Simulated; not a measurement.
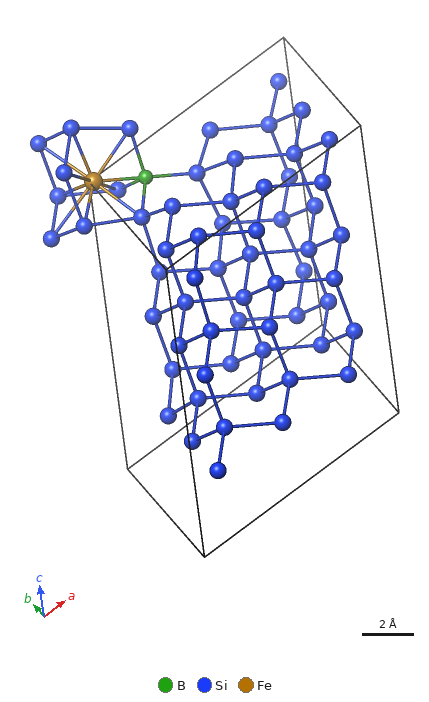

Figure 1. The starting structure (ball-and-stick view of the cell of the calculation, seen slightly off an axis; bonded neighbours outside the cell are drawn too). An atom can appear more than once, as a periodic image.

**FeSi53B (charge −1): geometry relaxation (part 1 of 3)**

The run: geometry relaxation of FeSi53B (defect cell, 55 atoms in the cell, total charge −1). Method and program: DFT PBE, scalar-relativistic, plane waves, PAW, spin-polarised.

The structure derives from an entry of the Crystallography Open Database.

### Input
```yaml
crystal:
  lattice:
    - [-8.2045150572, 8.2045150572, 0.0]
    - [0.0, 8.2045150572, -8.2045150572]
    - [-8.2045150572, 0.0, -8.2045150572]
  atoms:
    - { symbol: B, position: [0.2425269998, 0.9191055043, 0.9191575184] }
    - { symbol: Si, position: [0.2485143568, 0.5869945767, 0.9166348537] }
    - { symbol: Si, position: [0.2485226267, 0.9165743448, 0.5870881067] }
    - { symbol: Si, position: [0.2485256788, 0.2476713948, 0.9166853352] }
    - { symbol: Si, position: [0.2480897869, 0.5838897815, 0.5839891307] }
    - { symbol: Si, position: [0.2485520323, 0.9165689427, 0.2477732457] }
    - { symbol: Si, position: [0.2485158408, 0.2476677822, 0.5870991284] }
    - { symbol: Si, position: [0.2485436833, 0.5869834335, 0.2478056057] }
    - { symbol: Si, position: [0.2510452289, 0.2495972486, 0.2496658773] }
    - { symbol: Si, position: [0.573494015, 0.9171595865, 0.9171969618] }
    - { symbol: Si, position: [0.5734048727, 0.592172783, 0.9171950661] }
    - { symbol: Si, position: [0.5734689548, 0.9171591197, 0.5921454496] }
    - { symbol: Si, position: [0.5864059257, 0.248421463, 0.9166805712] }
    - { symbol: Si, position: [0.5820763251, 0.5839779852, 0.5839914467] }
    - { symbol: Si, position: [0.5865250125, 0.9166410211, 0.2484121169] }
    - { symbol: Si, position: [0.5820906435, 0.2498829419, 0.5839881175] }
    - { symbol: Si, position: [0.5820860057, 0.5839740043, 0.2499148066] }
    - { symbol: Si, position: [0.5864564873, 0.248389874, 0.2484440024] }
    - { symbol: Si, position: [0.9226390069, 0.9122759046, 0.9122329313] }
    - { symbol: Si, position: [0.9148325887, 0.5841204381, 0.916858354] }
    - { symbol: Si, position: [0.9148617669, 0.9168318776, 0.5841253946] }
    - { symbol: Si, position: [0.9224810746, 0.252864956, 0.9122859302] }
    - { symbol: Si, position: [0.9148399379, 0.5841105111, 0.5841423696] }
    - { symbol: Si, position: [0.9226713501, 0.9122293344, 0.2528575894] }
    - { symbol: Si, position: [0.9180508963, 0.2493048532, 0.5832969965] }
    - { symbol: Si, position: [0.9180574006, 0.5833350296, 0.2492795633] }
    - { symbol: Si, position: [0.9180620907, 0.2492913599, 0.2492875794] }
    - { symbol: Si, position: [0.1747864166, 0.8387523095, 0.1475759665] }
    - { symbol: Si, position: [0.1680235564, 0.4992622886, 0.1663420798] }
    - { symbol: Si, position: [0.1747568198, 0.8387680467, 0.8388827951] }
    - { symbol: Si, position: [0.1680206519, 0.1662632715, 0.1663682913] }
    - { symbol: Si, position: [0.1652686438, 0.500179572, 0.8342053424] }
    - { symbol: Si, position: [0.1652882799, 0.8341120925, 0.5002801928] }
    - { symbol: Si, position: [0.1745342126, 0.147585339, 0.8389332429] }
    - { symbol: Si, position: [0.1652764249, 0.5001766992, 0.5002987488] }
    - { symbol: Si, position: [0.1680047061, 0.1662683718, 0.4993284522] }
    - { symbol: Si, position: [0.4991089381, 0.8348101068, 0.1669412861] }
    - { symbol: Si, position: [0.4990901792, 0.4991076145, 0.1669390117] }
    - { symbol: Si, position: [0.4628679227, 0.8457380708, 0.8456972007] }
    - { symbol: Si, position: [0.5011520627, 0.1662442672, 0.1662868435] }
    - { symbol: Si, position: [0.4990606574, 0.4991321346, 0.8348294882] }
    - { symbol: Si, position: [0.4990850251, 0.8348139386, 0.4991313473] }
    - { symbol: Si, position: [0.4990760627, 0.1668978723, 0.8348283377] }
    - { symbol: Si, position: [0.4987548075, 0.5003782413, 0.5004146536] }
    - { symbol: Si, position: [0.4990751963, 0.1668916054, 0.4991567819] }
    - { symbol: Si, position: [0.8376513665, 0.8335300139, 0.1643926444] }
    - { symbol: Si, position: [0.8326338991, 0.5000842056, 0.1671651028] }
    - { symbol: Si, position: [0.8269296682, 0.8342850302, 0.8342922156] }
    - { symbol: Si, position: [0.8375740194, 0.1643878587, 0.1644875298] }
    - { symbol: Si, position: [0.8268080185, 0.5045179328, 0.8343148234] }
    - { symbol: Si, position: [0.8269031363, 0.8342782644, 0.504472196] }
    - { symbol: Si, position: [0.8375195733, 0.1644523819, 0.8334930078] }
    - { symbol: Si, position: [0.8326263561, 0.5000933575, 0.5000665244] }
    - { symbol: Si, position: [0.8326428625, 0.1671406626, 0.5000764306] }
    - { symbol: Fe, position: [0.0188537121, -0.0063663954, -0.0062073055], spin: 4.0 }
  host:
    lattice:
      - [0.0, 2.7348383524, 2.7348383524]
      - [2.7348383524, 0.0, 2.7348383524]
      - [2.7348383524, 2.7348383524, 0.0]
    atoms:
      - { symbol: Si, position: [0.75, 0.75, 0.75] }
      - { symbol: Si, position: [0.5, 0.5, 0.5] }
total_charge: -1
basis:
  ecutwfc: 420
  xc_grid: 2
kpoints:
  mp_grid: { grid: [2, 2, 2], shift: [0.0, 0.0, 0.0] }
hamiltonian:
  xc: pbe
scf:
  occupations: { method: gaussian, width: 0.01 }
output:
  forces: true
  stress: false
  eigenvalues: true
  populations: true
  charged_corrections:
    defect_position: [0.0, 0.0, 0.0]
    epsilon: [[12.9813, 0.0, 0.0], [0.0, 12.9813, 0.0], [0.0, 0.0, 12.9813]]
  write_density: true
  write_potential: true
  elf: true
  volumetric_format: npy
magnetization:
  spin_polarized: true
relax:
  adjacent_minimum: "off"
  f_tol: 0.025
  max_steps: 60
```

Hardware: 4 threads of Oxide Virtual Turin-like (Zen 5), 32 GiB of memory available, shared host.

Command:
```bash
dft run input.yaml --threads 4 --pin off --max-ram 10240MiB --backend cpu --events-out ev --progress --plain --runs-dir out
```

### Log
```
Engine: dft, x86_64-unknown-linux-gnu
Pseudopotentials: kind: paw
Pseudopotential: B, paw, valence charge 3, recommended cutoff 420 eV (normal), B.paw
Pseudopotential: Si, paw, valence charge 4, recommended cutoff 420 eV (normal), Si.paw
Pseudopotential: Fe, paw, valence charge 16, recommended cutoff 420 eV (normal), Fe.paw
Functional definition: PBE
  parameter kappa = 0.804
  parameter beta = 0.06672455060314922
  exchange = pbe_x(kappa = kappa, mu = beta*pi^2/3)
  correlation = pbe_c(beta = beta)
Crystal: 55 atoms, lattice volume = 1104.559 Å³
Basis set: ecut = 420 eV, 21595 PW (Γ), exchange–correlation on 160×160×160 points (8 copies of the dense FFT grid, shifted against one another)
Bands: 173, of which v1, the nominal top of the filled ones, is band 116 counted from 1 (115 counted from 0)
Symmetry: 1 space group operations
Space group: P1 (ITA 1), of the structure as read, at distance tolerance 1.0e-4 Å
Magnetic group: BNS 1.1 (UNI 1), of the structure as read, at distance tolerance 1.0e-4 Å
k-points: 8
Non-local potential: B, projectors of the file, l = 0: 2, l = 1: 2, l = 2: 1
Non-local potential: Si, projectors of the file, l = 0: 2, l = 1: 2, l = 2: 2
Non-local potential: Fe, projectors of the file, l = 0: 3, l = 1: 2, l = 2: 3, l = 3: 1
PAW form: soft (Blöchl's): semilocal exchange-correlation on the pseudo side does not see the compensation charge
PAW one-centre angular grid: B, 110 points (default); XC on 64 Gauss nodes
PAW one-centre angular grid: Si, 110 points (default); XC on 64 Gauss nodes
PAW one-centre angular grid: Fe, 590 points (default); XC on 64 Gauss nodes
Initial density: superposition of atomic densities (chi_scale 0.1, normalization cell)
Starting moments: Σ|m| = 4 μB on 1 of 55 sites
Initial wavefunctions: pseudopotential atomic-orbital guess
Functional: x = pbe(κ = 0.804, μ = 0.2195149727645171), c = pbe(β = 0.06672455060314922)
SCF iter   1: F=—  HF=-38329.161608 eV  |F-HF|=—  |Δ(HF+E_count)|=         —  Δρ=2.63e-2 (↑2.63e-2 ↓2.25e-2)  dr2=2.41e1  dr2_m=4.27e-1  M=2.250 μB ∫|m|=4.518 μB  β_m=0.30  ethr=3.10e-3  ⟨swp⟩=6.2  Hψ=12609  notcnv=0  defer=413
Mixer restart at iter 1: flushing history
preconditioner: auto → Resta (q_TF=auto, 2.103 Å⁻¹)  ε∞=5.5  [insulator: Δε(μ)=0.031 eV  Ē_g=7.892 eV  σ=0.010 eV  W_gap=0.66  n_scr=168 (ndim 8)  ℏωp=16.7 eV  f_vac=0.000  D(μ)=19.28/eV (n_scr^D=112)  ε∞_Penn≈5.5]
spin=Collinear: Resta preconditioning applied to the charge; magnetization (m = ρ↑ − ρ↓) channel mixes plain (no charge-response kernel on spin).
SCF iter   2: F=—  HF=-38325.933726 eV  |F-HF|=—  |Δ(HF+E_count)|=    3.23e0  Δρ=1.86e-2 (↑1.72e-2 ↓1.86e-2)  dr2=1.20e1  dr2_m=4.13e-1  M=2.250 μB ∫|m|=4.089 μB  β_m=0.56  ethr=3.10e-3  ⟨swp⟩=2.4  Hψ=4370  notcnv=0  defer=740
preconditioner: auto → Kerker (q_TF=auto, 2.103 Å⁻¹)  [metal: Δε(μ)=0.008 eV  Ē_g=7.856 eV  σ=0.010 eV  W_gap=0.39  n_scr=168 (ndim 8)  ℏωp=16.7 eV  f_vac=0.000  D(μ)=41.67/eV (n_scr^D=330)]
spin=Collinear: Kerker preconditioning applied to the charge; magnetization (m = ρ↑ − ρ↓) channel mixes plain (no charge-response kernel on spin).
SCF iter   3: F=—  HF=-38326.048686 eV  |F-HF|=—  |Δ(HF+E_count)|=   1.15e-1  Δρ=1.58e-2 (↑1.58e-2 ↓7.27e-3)  dr2=3.43e0  dr2_m=5.60e-1  M=2.250 μB ∫|m|=3.609 μB  β_m=0.59  ethr=3.10e-3  ⟨swp⟩=3.5  Hψ=5125  notcnv=0  defer=809
SCF iter   4: F=—  HF=-38325.429889 eV  |F-HF|=—  |Δ(HF+E_count)|=   6.19e-1  Δρ=9.26e-3 (↑1.50e-3 ↓9.26e-3)  dr2=1.86e0  dr2_m=2.33e-1  M=2.000 μB ∫|m|=3.132 μB  β_m=0.74  ethr=1.48e-3  ⟨swp⟩=2.5  Hψ=5178  notcnv=0  defer=810
SCF iter   5: F=—  HF=-38325.517605 eV  |F-HF|=—  |Δ(HF+E_count)|=   8.77e-2  Δρ=3.56e-3 (↑3.56e-3 ↓1.13e-3)  dr2=2.01e-1  dr2_m=3.07e-2  M=2.000 μB ∫|m|=2.900 μB  β_m=0.79  ethr=8.03e-4  ⟨swp⟩=3.0  Hψ=4234  notcnv=0  defer=810
preconditioner: auto → Resta (q_TF=auto, 2.103 Å⁻¹)  ε∞=5.7  [insulator: Δε(μ)=0.185 eV  Ē_g=7.741 eV  σ=0.010 eV  W_gap=1.00  n_scr=168 (ndim 8)  ℏωp=16.7 eV  f_vac=0.000  D(μ)=0.00/eV (n_scr^D=0)  ε∞_Penn≈5.7]
spin=Collinear: Resta preconditioning applied to the charge; magnetization (m = ρ↑ − ρ↓) channel mixes plain (no charge-response kernel on spin).
SCF iter   6: F=—  HF=-38325.547814 eV  |F-HF|=—  |Δ(HF+E_count)|=         —  Δρ=3.27e-3 (↑3.27e-3 ↓8.93e-4)  dr2=1.65e-1  dr2_m=1.55e-2  M=2.000 μB ∫|m|=2.744 μB  β_m=0.79  ethr=8.66e-5  ⟨swp⟩=2.9  Hψ=3979  notcnv=0  defer=812
SCF iter   7: F=—  HF=-38325.554451 eV  |F-HF|=—  |Δ(HF+E_count)|=   6.64e-3  Δρ=1.20e-3 (↑1.20e-3 ↓7.11e-4)  dr2=3.45e-2  dr2_m=7.48e-4  M=2.000 μB ∫|m|=2.698 μB  β_m=0.79  ethr=7.10e-5  ⟨swp⟩=2.4  Hψ=3258  notcnv=0  defer=812
SCF iter   8: F=—  HF=-38325.552132 eV  |F-HF|=—  |Δ(HF+E_count)|=   2.32e-3  Δρ=2.33e-4 (↑1.05e-4 ↓2.33e-4)  dr2=1.20e-3  dr2_m=6.86e-5  M=2.000 μB ∫|m|=2.674 μB  β_m=0.90  ethr=1.49e-5  ⟨swp⟩=2.6  Hψ=4853  notcnv=0  defer=812
SCF iter   9: F=—  HF=-38325.552565 eV  |F-HF|=—  |Δ(HF+E_count)|=   4.33e-4  Δρ=6.39e-5 (↑6.32e-5 ↓6.39e-5)  dr2=2.15e-4  dr2_m=1.30e-6  M=2.000 μB ∫|m|=2.665 μB  β_m=0.80  ethr=5.19e-7  ⟨swp⟩=2.0  Hψ=4871  notcnv=0  defer=812
SCF iter  10: F=—  HF=-38325.552553 eV  |F-HF|=—  |Δ(HF+E_count)|=   1.18e-5  Δρ=6.69e-5 (↑4.88e-5 ↓6.69e-5)  dr2=1.56e-4  dr2_m=1.14e-6  M=2.000 μB ∫|m|=2.664 μB  β_m=0.90  ethr=9.26e-8  ⟨swp⟩=1.5  Hψ=2864  notcnv=0  defer=812
SCF iter  11: F=—  HF=-38325.552564 eV  |F-HF|=—  |Δ(HF+E_count)|=   1.11e-5  Δρ=1.05e-5 (↑1.05e-5 ↓6.83e-6)  dr2=3.61e-6  dr2_m=6.26e-8  M=2.000 μB ∫|m|=2.664 μB  β_m=0.95  ethr=6.72e-8  ⟨swp⟩=2.0  Hψ=3955  notcnv=0  defer=812
SCF iter  12: F=-38325.552564 eV  HF=-38325.552564 eV  |F-HF|=2.18e-7  |Δ(HF+E_count)|=   2.59e-7  Δρ=2.38e-6 (↑7.89e-7 ↓2.38e-6)  dr2=2.59e-7  dr2_m=1.23e-8  M=2.000 μB ∫|m|=2.664 μB  ethr=1.55e-9  ⟨swp⟩=17.4  Hψ=25291  notcnv=0
SCF 1 converged in 12 iterations: F = -38325.552564 eV  dr2 = 2.59e-7
  greatest PAW one-centre occupation: 1.003 electrons in one spin orbital (limit 2), on the Fe atom at site 54 (counted from 0), in its partial waves of l = 1
relax step   1: F+E_penalty+E_count = -38325.55256393 eV  Δ(F+E_penalty+E_count) = +0.000e0 eV  max|allowed force component| = 7.301e-3 eV/Å  Δτ_max = 0.0000 Å  (12 SCF iters, dr2 threshold 1.56e-5 eV, accepted)
Initial density: handed on by an earlier stage of this run
Starting moments: Σ|m| = 4 μB on 1 of 55 sites; this step starts from the density that it was given
Initial wavefunctions: those handed on with the density
iter 1 solved again at ethr=4.52e-11 eV; its pass at ethr=3.10e-3 eV (dr2=1.05e-7 eV) is discarded
SCF iter   1: F=—  HF=-38325.552564 eV  |F-HF|=—  |Δ(HF+E_count)|=         —  Δρ=1.41e-6 (↑1.41e-6 ↓8.79e-7)  dr2=1.05e-7  dr2_m=6.04e-9  M=2.000 μB ∫|m|=2.664 μB  β_m=0.65  ethr=4.52e-11  ⟨swp⟩=1.0  Hψ=6496  notcnv=0
preconditioner: auto → Resta (q_TF=auto, 2.103 Å⁻¹)  ε∞=5.7  [insulator: Δε(μ)=0.216 eV  Ē_g=7.724 eV  σ=0.010 eV  W_gap=1.00  n_scr=168 (ndim 8)  ℏωp=16.7 eV  f_vac=0.000  D(μ)=0.00/eV (n_scr^D=0)  ε∞_Penn≈5.7]
spin=Collinear: Resta preconditioning applied to the charge; magnetization (m = ρ↑ − ρ↓) channel mixes plain (no charge-response kernel on spin).
SCF iter   2: F=—  HF=-38325.552564 eV  |F-HF|=—  |Δ(HF+E_count)|=   1.63e-8  Δρ=8.48e-7 (↑6.35e-7 ↓8.48e-7)  dr2=2.31e-8  dr2_m=6.03e-10  M=2.000 μB ∫|m|=2.664 μB  β_m=0.44  ethr=4.51e-11  ⟨swp⟩=2.0  Hψ=4624  notcnv=0
SCF iter   3: F=—  HF=-38325.552564 eV  |F-HF|=—  |Δ(HF+E_count)|=   2.01e-8  Δρ=1.84e-6 (↑5.06e-7 ↓1.84e-6)  dr2=1.14e-7  dr2_m=4.89e-9  M=2.000 μB ∫|m|=2.664 μB  β_m=0.55  ethr=9.98e-12  ⟨swp⟩=2.1  Hψ=4625  notcnv=0
SCF iter   4: F=-38325.552564 eV  HF=-38325.552564 eV  |F-HF|=7.32e-8  |Δ(HF+E_count)|=  2.91e-10  Δρ=1.52e-6 (↑5.85e-7 ↓1.52e-6)  dr2=7.79e-8  dr2_m=2.32e-9  M=2.000 μB ∫|m|=2.664 μB  ethr=9.98e-12  ⟨swp⟩=5.9  Hψ=12520  notcnv=0
SCF 2 converged in 4 iterations: F = -38325.552564 eV  dr2 = 7.79e-8
relax step   2: F+E_penalty+E_count = -38325.55256406 eV  Δ(F+E_penalty+E_count) = -1.359e-7 eV  max|allowed force component| = 7.364e-3 eV/Å  Δτ_max = 0.0000 Å  (4 SCF iters, accepted)
```

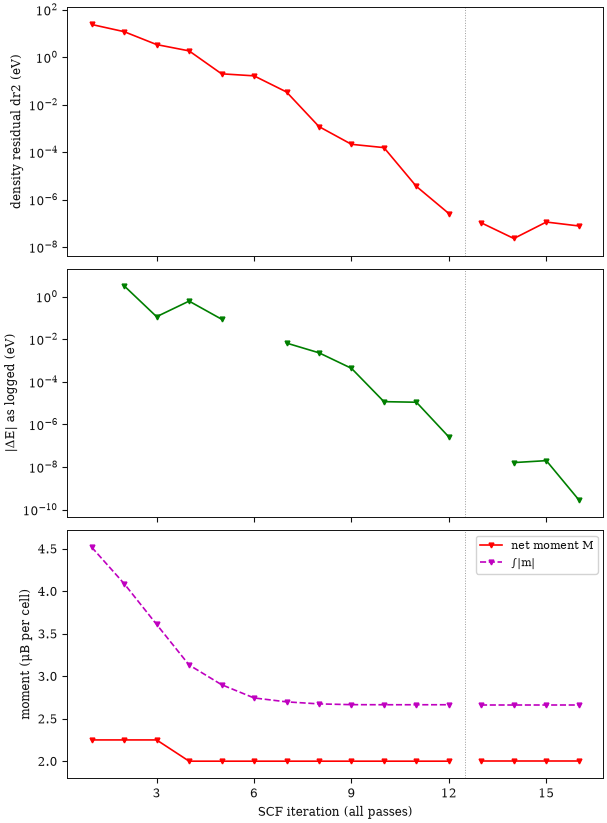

Figure 2. Convergence of the self-consistent field: density residual dr2, size of the energy change and magnetic moment against the SCF iteration. The dotted lines part the SCF passes of the relaxation: geometry steps, rejected trials and re-solves on a re-selected basis. The passes take 12 and 4 iterations. The net moment goes from 2.2 to 2.0 μB per cell.

```
SCF converged after 4 iterations
Magnetization: 2.0000 μB (117.0000 up, 115.0000 down)
Absolute magnetization: 2.6675 μB (∫|ρ↑−ρ↓|, with the PAW one-centre terms)
Spin contamination: 0.1285 ħ² per cell (⟨S²⟩ above its minimum at these occupations)
Per-site moments (μB) at R_I (Å): [(0.03537372197156928, 0.8610759078823293), (0.003374454447843947, 0.9760180191913685), (0.003390759008400076, 0.9759684448020916), (0.003357005850480574, 0.9759263179324681), (-4.713711808275844e-5, 0.9778292289263563), (0.0033730929560683155, 0.9759693538713501), (0.0033770524070543657, 0.9759195776939782), (0.0033781072698121444, 0.9760074301771053), (-0.0004680943155617061, 0.9756378459565329), (0.0023130416952813217, 0.9769726145261136), (0.0023099894049326726, 0.9770184910630719), (0.002314758180475209, 0.9769568856577742), (0.006064613636645491, 0.9754797040788797), (-1.676124452498588e-5, 0.9789279281349234), (0.006054087155904777, 0.9754723465454707), (-1.62660256823902e-5, 0.9789171144225483), (-1.743004022341937e-5, 0.9789349050628564), (0.006068114945400963, 0.9754851301336809), (0.021573890837004672, 0.9846154866794464), (0.001258265568379469, 0.9778277215963063), (0.0012590612006323906, 0.9778359713079426), (0.021506027834347616, 0.9846542043286981), (0.0012594513491482055, 0.9778430236519536), (0.021590778099845307, 0.9845267554948491), (0.0033120772679505806, 0.9768045262768468), (0.0032958051710061578, 0.9768539850898047), (0.003294114905854675, 0.9768235911205255), (-0.003182180554284897, 0.8933208074046886), (-0.0014984749821363, 0.9756726426279502), (-0.003170653221315118, 0.893173190131942), (-0.0014972013260453826, 0.9756378459565329), (0.0011147399688059892, 0.9778292289263563), (0.0011105955167270334, 0.9778532891735244), (-0.0031693948775769845, 0.8935236133422888), (0.0011168879476456898, 0.9778317125074064), (-0.001497710525631764, 0.9756629470156901), (0.001088806644168269, 0.9770064217678883), (0.0010844165672458533, 0.9770184910630719), (-0.00030546259162618885, 0.8610759078823293), (-0.0015572061693647575, 0.9754723465454707), (0.0010814877238062837, 0.977037929417778), (0.001086134861697354, 0.9770027446010175), (0.001078649734074465, 0.9769726145261136), (-0.0003110105230156059, 0.9789171144225483), (0.0010830108136607273, 0.9769568856577742), (0.0008451914057016112, 0.9778219386344982), (0.00030271738227096833, 0.9781934796552832), (0.0007996482425028856, 0.9778277215963063), (0.0008888241488713563, 0.9778045196918282), (0.0008107389813137304, 0.9778620338039267), (0.0007951030547417434, 0.9778359713079426), (0.0009366863699570438, 0.9778195237649484), (0.0003000935589483548, 0.9781925059427085), (0.0002999101072141664, 0.9782010122851325), (1.6778093685694297, 0.8740985276732738)]
Free energy (F): -38325.552564 eV
Harris-Foulkes:  -38325.552564 eV  (|F-HF|=7.32e-8)
Internal energy: -38325.552564 eV  (E = F + TS)
E sigma→0 (E₀):  -38325.552564 eV
Fermi energy:    6.587466 eV
```

Timing: the PBE relaxation behind this (55 atoms in its input) needed 2.8 min of wall time on 4 threads of virtual AMD Turin (Zen 5). The machine was shared, and the program was a development build.
